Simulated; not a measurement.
# Formation energy of H_i in ZnS

An H interstitial, placed at a bond centre next to S (H_i) in ZnS (F4̄3m), in a supercell of 54 atoms. The total energies were computed with r²SCAN. Formation energies are given with chemical potentials of the pure elements. The solid line is the lowest formation energy, dotted lines continue each charge state, and the slope is the charge.

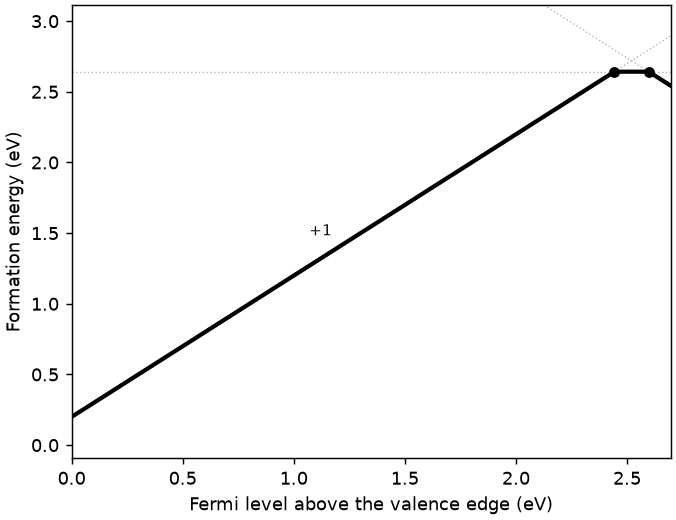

As the Fermi level rises through the gap, the lowest state goes +1 → 0 → −1. The transition levels are ε(+1/0) = 2.44 eV and ε(0/−1) = 2.60 eV above the valence edge. ε(0/−1) lies so close to a band edge that a cell of 54 atoms can't tell it from a shallow level.

| charge state | formation energy at the valence edge (eV) | at the conduction edge (eV) |
| --- | --- | --- |
| +1 | 0.20 | 2.90 |
| 0 | 2.64 | 2.64 |
| −1 | 5.24 | 2.54 |

Charge states from +1 to −1 were run. Only this site was run; in some charge states another one may be lower. The corrections for finite cell size reach 0.24 eV. The gap is 2.70 eV in r²SCAN, as a rule still less than the measured one. The chemical potential of H is that of the pure element; where a compound with the host's elements holds it more firmly, the true limit is lower, which raises all these energies alike and leaves the levels alone.

Wall times in the study that this comes from, which may hold more runs than are used here, all on 4 threads of Arm Neoverse V1, shared host:

| run | level | formula | atoms | charge | k-mesh | cutoff | runs | wall time |
| --- | --- | --- | --- | --- | --- | --- | --- | --- |
| relaxation of atoms | r2SCAN | Zn27HS27 | 55 | -1 | 1×1×1 | 500 eV | 1 | 5.8 min |
| relaxation of atoms | r2SCAN, spin-polarised | Zn27HS27 | 55 | 0 | 1×1×1 | 500 eV | 1 | 11 min |
| relaxation of atoms | r2SCAN | Zn27HS27 | 55 | +1 | 1×1×1 | 500 eV | 1 | 4.7 min |
| relaxation of atoms and bands | r2SCAN | ZnS | 2 | 0 | 3×3×3 | 500 eV | 1 | 2.8 s |
| SCF, from a saved state | r2SCAN | Zn27HS27 | 55 | -1 | 2×2×2 | 500 eV | 1 | 3.7 min |
| SCF, from a saved state | r2SCAN, spin-polarised | Zn27HS27 | 55 | 0 | 2×2×2 | 500 eV | 2 | 8.5 min each |
| SCF and fields at the nuclei, from a saved state | r2SCAN, spin-polarised | Zn27HS27 | 55 | 0 | 2×2×2 | 500 eV | 1 | 8.5 min |
| SCF, from a saved state | r2SCAN | Zn27HS27 | 55 | +1 | 2×2×2 | 500 eV | 1 | 3.4 min |
| SCF and bands | r2SCAN | ZnS | 2 | 0 | 6×6×6 | 500 eV | 1 | 2.7 s |
| place-levels (post-processing) | r2SCAN | Zn27HS27 | 55 | 0 | – | – | 1 | 0.33 s |

Each time is that of one step. Some steps read the files of earlier runs, which need not all be listed here.
